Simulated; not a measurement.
# C2HCl2Si radical: one molecule under many settings, part 2 of 2

Gaussian basis; the settings change from run to run. The steps go on from the part before.

## 7. HSE06/6-31++G**

in.yaml reads:

```yaml
crystal:
  periodic: [false, false, false]
  atoms:
    - {symbol: C, position_ang: [1.596490, -1.791572, 0.821011]}
    - {symbol: C, position_ang: [0.833056, -0.930678, 0.442543]}
    - {symbol: Si, position_ang: [-0.309991, 0.379721, -0.068620]}
    - {symbol: Cl, position_ang: [-1.995563, -0.472227, -0.821264]}
    - {symbol: Cl, position_ang: [0.587493, 1.517658, -1.494476]}
    - {symbol: H, position_ang: [-0.669484, 1.233098, 1.074606]}
basis:
  gaussian: {orbitals: "6-31++G**"}
magnetization: {spin_polarized: true, initial_magnetization: 1}
hamiltonian: {xc: {name: HSE06}}
output: {forces: true}
```

On the command line:

```bash
$ dft run in.yaml --threads 4 --pin off --events-out ev --progress --plain --max-ram 10444MiB
```

Standard output:

```text
Functional definition: HSE06
  name "HSE06"
  cite "Heyd, Scuseria & Ernzerhof, J. Chem. Phys. 118, 8207 (2003) doi:10.1063/1.1564060"
  cite "Krukau, Vydrov, Izmaylov & Scuseria, J. Chem. Phys. 125, 224106 (2006) doi:10.1063/1.2404663"
  cite "Heyd & Scuseria, J. Chem. Phys. 120, 7274 (2004) doi:10.1063/1.1668634"
  cite "Ernzerhof & Perdew, J. Chem. Phys. 109, 3313 (1998) doi:10.1063/1.476928"
  cite "Perdew, Burke & Ernzerhof, Phys. Rev. Lett. 77, 3865 (1996) doi:10.1103/PhysRevLett.77.3865"
  parent pbe
  parameter a = 0.25
  parameter omega = 0.11/bohr
  # The whole range is PBE's own exchange, as in plane waves. The composition of these papers is wPBEh.
  exchange = pbe_x - a*pbe_x_sr(omega) + a*exact_x_sr(omega)
  correlation = pbe_c
969 factors; integrals over basis functions are off by at most 7.6e-4 eV
116 factors; integrals over basis functions are off by at most 1.1e-6 eV
mean field evaluation 1: about -34979.7939 eV, gradient 4.1e1 eV
mean field evaluation 2: about -34806.5265 eV, gradient 1.1e2 eV
mean field evaluation 4: about -34988.0137 eV, gradient 3.3e1 eV
mean field evaluation 8: about -34994.5572 eV, gradient 1.9e0 eV
mean field evaluation 16: about -34994.8351 eV, gradient 5.0e-1 eV
mean field evaluation 32: about -34994.8366 eV, gradient 1.7e-5 eV
mean field -34994.83663022 eV, -1286.0365258084 hartree, gradient 1.7e-5 eV, S^2 0.789331; 2 other end points of the search recorded, 0 dependent functions left out
the calculation of the forces begins
reference -34994.83671179 eV, -1286.0365288061 hartree; 31, 30 occupied and 82, 83 virtual orbitals, 969 factors
Total energy: -34994.83671179 eV, -1286.0365288061 hartree
Atom 0 at     1.596490    -1.791572     0.821011 Å, force     0.622871    -0.706752     0.298742 eV/Å
Atom 1 at     0.833056    -0.930678     0.442543 Å, force    -0.554013     0.632649    -0.253053 eV/Å
Atom 2 at    -0.309991     0.379721    -0.068620 Å, force     0.063023    -0.009846     0.212022 eV/Å
Atom 3 at    -1.995563    -0.472227    -0.821264 Å, force    -0.242601    -0.113906    -0.094381 eV/Å
Atom 4 at     0.587493     1.517658    -1.494476 Å, force     0.125142     0.170027    -0.190533 eV/Å
Atom 5 at    -0.669484     1.233098     1.074606 Å, force    -0.014423     0.027828     0.027203 eV/Å
Dipole moment:     0.075067    -0.013361     0.248513 e Å
```

Run time: 3.7 s. Hardware: 4 threads of Arm Neoverse V2, shared host; peak memory 0.35 GiB.

Largest force 0.988 eV/Å, dipole 1.25 D, ⟨S²⟩ 0.789.

## 8. B3LYP/6-31G*

in.yaml: that of step 7 with these lines changed.

```diff
@@ -10,5 +10,5 @@
 basis:
-  gaussian: {orbitals: "6-31++G**"}
+  gaussian: {orbitals: "6-31G*"}
 magnetization: {spin_polarized: true, initial_magnetization: 1}
-hamiltonian: {xc: {name: HSE06}}
+hamiltonian: {xc: {name: B3LYP}}
 output: {forces: true}
```

The command is unchanged.

Standard output:

```text
Functional definition: B3LYP
  name "B3LYP"
  cite "Stephens, Devlin, Chabalowski & Frisch, J. Phys. Chem. 98, 11623 (1994) doi:10.1021/j100096a001"
  cite "Becke, Phys. Rev. A 38, 3098 (1988) doi:10.1103/PhysRevA.38.3098"
  cite "Lee, Yang & Parr, Phys. Rev. B 37, 785 (1988) doi:10.1103/PhysRevB.37.785"
  cite "Vosko, Wilk & Nusair, Can. J. Phys. 58, 1200 (1980) doi:10.1139/p80-159"
  parameter a0 = 0.2
  parameter ax = 0.72
  parameter ac = 0.81
  exchange = (1 - a0 - ax)*slater_x + ax*b88_x + a0*exact_x
  correlation = (1 - ac)*vwn_rpa_c + ac*lyp_c
813 factors; integrals over basis functions are off by at most 6.6e-4 eV
mean field evaluation 1: about -34998.6256 eV, gradient 3.5e1 eV
mean field evaluation 2: about -34862.3308 eV, gradient 1.2e2 eV
mean field evaluation 4: about -35004.8422 eV, gradient 3.1e1 eV
mean field evaluation 8: about -35010.3637 eV, gradient 1.9e0 eV
mean field evaluation 16: about -35010.6354 eV, gradient 2.1e-1 eV
mean field evaluation 32: about -35010.6378 eV, gradient 6.2e-5 eV
mean field -35010.63778696 eV, -1286.6172076081 hartree, gradient 6.8e-6 eV, S^2 0.774976; 4 other end points of the search recorded, 0 dependent functions left out
the calculation of the forces begins
reference -35010.63802906 eV, -1286.6172165053 hartree; 31, 30 occupied and 58, 59 virtual orbitals, 813 factors
Total energy: -35010.63802906 eV, -1286.6172165053 hartree
Atom 0 at     1.596490    -1.791572     0.821011 Å, force     0.618573    -0.696805     0.310934 eV/Å
Atom 1 at     0.833056    -0.930678     0.442543 Å, force    -0.542208     0.616210    -0.254570 eV/Å
Atom 2 at    -0.309991     0.379721    -0.068620 Å, force     0.193687    -0.080070     0.504657 eV/Å
Atom 3 at    -1.995563    -0.472227    -0.821264 Å, force    -0.493058    -0.218047    -0.189081 eV/Å
Atom 4 at     0.587493     1.517658    -1.494476 Å, force     0.242979     0.349738    -0.381286 eV/Å
Atom 5 at    -0.669484     1.233098     1.074606 Å, force    -0.019973     0.028974     0.009346 eV/Å
Dipole moment:     0.085745    -0.026003     0.252516 e Å
```

It took 2.7 s on 4 threads of Arm Neoverse V2, shared host.

Largest force 0.982 eV/Å, dipole 1.29 D, ⟨S²⟩ 0.775.

## 9. PBE-QIDH/6-31++G**

This run has atoms shaken by 0.08 Å, a grid of angular degree 47.

in.yaml reads:

```yaml
crystal:
  periodic: [false, false, false]
  atoms:
    - {symbol: C, position_ang: [1.661826, -1.686196, 0.870951]}
    - {symbol: C, position_ang: [0.824085, -0.912892, 0.528799]}
    - {symbol: Si, position_ang: [-0.330022, 0.496750, -0.097232]}
    - {symbol: Cl, position_ang: [-1.915709, -0.449742, -0.886643]}
    - {symbol: Cl, position_ang: [0.550499, 1.576489, -1.577997]}
    - {symbol: H, position_ang: [-0.572217, 1.329006, 1.163596]}
basis:
  gaussian: {orbitals: "6-31++G**", final_grid: {core_spheres: 20, valence_spheres: 16, degree: 47}}
magnetization: {spin_polarized: true, initial_magnetization: 1}
hamiltonian: {xc: {name: PBE-QIDH}}
output: {forces: true}
```

Launched as before.

Standard output:

```text
Functional definition: PBE-QIDH
  name "PBE-QIDH"
  cite "Brémond, Sancho-García, Pérez-Jiménez & Adamo, J. Chem. Phys. 141, 031101 (2014) doi:10.1063/1.4890314"
  cite "Perdew, Burke & Ernzerhof, Phys. Rev. Lett. 77, 3865 (1996) doi:10.1103/PhysRevLett.77.3865"
  parameter a = 3^(-1/3)
  parameter c = 1/3
  exchange = (1 - a)*pbe_x + a*exact_x
  correlation = (1 - c)*pbe_c + c*(mp2_os + mp2_ss)
969 factors; integrals over basis functions are off by at most 9.5e-4 eV
mean field evaluation 1: about -34973.5833 eV, gradient 2.7e1 eV
mean field evaluation 2: about -34973.6989 eV, gradient 2.7e1 eV
mean field evaluation 4: about -34979.8254 eV, gradient 5.2e0 eV
mean field evaluation 8: about -34980.3670 eV, gradient 6.4e-1 eV
mean field evaluation 16: about -34980.4194 eV, gradient 2.6e-2 eV
mean field evaluation 32: about -34980.4195 eV, gradient 1.8e-5 eV
mean field -34980.41946009 eV, -1285.5067045785 hartree, gradient 9.7e-6 eV, S^2 0.868411; 0 other end points of the search recorded, 0 dependent functions left out
17 core orbitals not correlated: weight in the atoms' cores, before any rotation towards them, 1.000 or more for the frozen orbitals, at most 0.000 for the correlated occupied ones
reference -34980.41948504 eV, -1285.5067054952 hartree; 14, 13 occupied and 82, 83 virtual orbitals, 969 factors
second order -17.30610366 eV of doubles, -0.00000000 eV of singles
the calculation of the forces begins
Total energy: -34986.18818626 eV, -1285.7187013549 hartree
Atom 0 at     1.661826    -1.686196     0.870951 Å, force     1.907782    -1.900898     0.862889 eV/Å
Atom 1 at     0.824085    -0.912892     0.528799 Å, force    -2.823152     3.416482    -1.664413 eV/Å
Atom 2 at    -0.330022     0.496750    -0.097232 Å, force     1.542559    -1.053790     1.756519 eV/Å
Atom 3 at    -1.915709    -0.449742    -0.886643 Å, force    -0.534487     0.006833     0.004051 eV/Å
Atom 4 at     0.550499     1.576489    -1.577997 Å, force     0.028751    -0.007530     0.251393 eV/Å
Atom 5 at    -0.572217     1.329006     1.163596 Å, force    -0.121454    -0.461098    -1.210439 eV/Å
Dipole moment:    -0.034753     0.114676     0.180829 e Å
```

Wall time 12 s (4 threads of Arm Neoverse V2, shared host); peak memory 0.44 GiB.

Largest force 4.734 eV/Å, dipole 1.04 D, ⟨S²⟩ 0.868. The spin excess of 0.12 shows a contaminated determinant.

## 10. PBE/6-31G*

Set apart from the defaults: D4 dispersion.

in.yaml reads:

```yaml
crystal:
  periodic: [false, false, false]
  atoms:
    - {symbol: C, position_ang: [1.596490, -1.791572, 0.821011]}
    - {symbol: C, position_ang: [0.833056, -0.930678, 0.442543]}
    - {symbol: Si, position_ang: [-0.309991, 0.379721, -0.068620]}
    - {symbol: Cl, position_ang: [-1.995563, -0.472227, -0.821264]}
    - {symbol: Cl, position_ang: [0.587493, 1.517658, -1.494476]}
    - {symbol: H, position_ang: [-0.669484, 1.233098, 1.074606]}
basis:
  gaussian: {orbitals: "6-31G*"}
magnetization: {spin_polarized: true, initial_magnetization: 1}
hamiltonian: {xc: {name: PBE}, dispersion: d4}
output: {forces: true}
```

Same command.

Standard output:

```text
Functional definition: PBE
  name "PBE"
  cite "Perdew, Burke & Ernzerhof, Phys. Rev. Lett. 77, 3865 (1996) doi:10.1103/PhysRevLett.77.3865"
  parent pbe
  parameter kappa = 0.804
  parameter beta = 0.06672455060314922
  exchange = pbe_x(kappa = kappa, mu = beta*pi^2/3)
  correlation = pbe_c(beta = beta)
1018 factors; their error is unknown
mean field evaluation 1: about -34978.7972 eV, gradient 3.8e1 eV
mean field evaluation 2: about -34797.0922 eV, gradient 1.2e2 eV
mean field evaluation 4: about -34989.9451 eV, gradient 2.1e1 eV
mean field evaluation 8: about -34992.4294 eV, gradient 4.9e-1 eV
mean field evaluation 16: about -34992.3697 eV, gradient 2.8e-3 eV
mean field evaluation 32: about -34992.3335 eV, gradient 2.2e0 eV
mean field -34992.36968883 eV, -1285.9458673843 hartree, gradient 2.4e-5 eV, S^2 0.771423; 8 other end points of the search recorded, 0 dependent functions left out
the calculation of the forces begins
reference -34992.36972044 eV, -1285.9458685462 hartree; 31, 30 occupied and 58, 59 virtual orbitals, 1018 factors
Total energy: -34992.57790829 eV, -1285.9535193085 hartree
Atom 0 at     1.596490    -1.791572     0.821011 Å, force     1.384680    -1.560608     0.690578 eV/Å
Atom 1 at     0.833056    -0.930678     0.442543 Å, force    -1.270237     1.432104    -0.629462 eV/Å
Atom 2 at    -0.309991     0.379721    -0.068620 Å, force     0.223285    -0.179498     0.323838 eV/Å
Atom 3 at    -1.995563    -0.472227    -0.821264 Å, force    -0.519156    -0.244431    -0.202738 eV/Å
Atom 4 at     0.587493     1.517658    -1.494476 Å, force     0.268466     0.363079    -0.408364 eV/Å
Atom 5 at    -0.669484     1.233098     1.074606 Å, force    -0.087038     0.189354     0.226148 eV/Å
Dipole moment:     0.056483     0.000681     0.219201 e Å
```

It took 2.4 s on 4 threads of Arm Neoverse V2, shared host.

Largest force 2.198 eV/Å, dipole 1.09 D, ⟨S²⟩ 0.771.

## 11. All runs side by side

```
             level  charge  multiplicity  geometry  functions  energy (eV)   time
    B2PLYP/cc-pVTZ       0             2   relaxed        176   -35001.164   16 s
     wPBEh/pcseg-2      -1             1   relaxed        176   -35004.426  2.2 s
  revPBE/def2-SVPD       1             1   relaxed        126   -34981.036  6.5 s
   r2SCANh/pcseg-2       0             2   relaxed        176   -35009.460   15 s
    r2SCAN/cc-pVDZ       0             2   relaxed         87   -35004.982   10 s
   HSE06/6-31++G**       0             2   relaxed        113   -34994.837  3.7 s
      B3LYP/6-31G*       0             2   relaxed         89   -35010.638  2.7 s
PBE-QIDH/6-31++G**       0             2    shaken        113   -34986.188   12 s
        PBE/6-31G*       0             2   relaxed         89   -34992.578  2.4 s
```

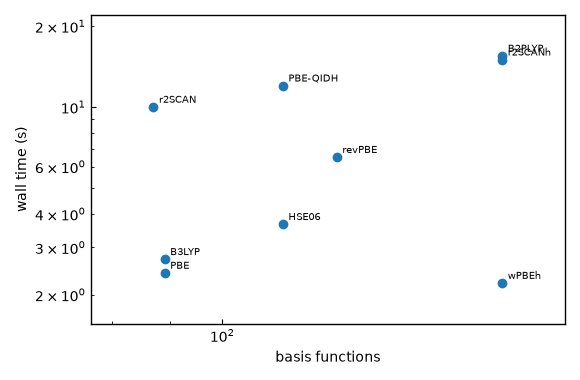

Wall time against the number of basis functions (shared host).

## 12. Results

This closing draws on all 2 parts.

```
                                         quantity                 value
                                             runs                     9
                                         quickest  wPBEh/pcseg-2, 2.2 s
                                          slowest  B2PLYP/cc-pVTZ, 16 s
spread of total energies, same state and geometry               18.1 eV
                  dipole, same state and geometry        1.08 to 1.29 D
```

What this shows: Run time spans a factor of 7, from wPBEh/pcseg-2 to B2PLYP/cc-pVTZ. The jobs differ in tasks and options as well as level. The totals spread over 18 eV; they can't be compared across methods or bases. At the PBE0-D4/def2-TZVP geometry and in the same state, runs without warnings or point charges leave forces up to 2.20 eV/Å (PBE/6-31G*), against 4.7 eV/Å where the atoms were moved. At that geometry and state the dipole changes by 19 % between the lowest and highest value.
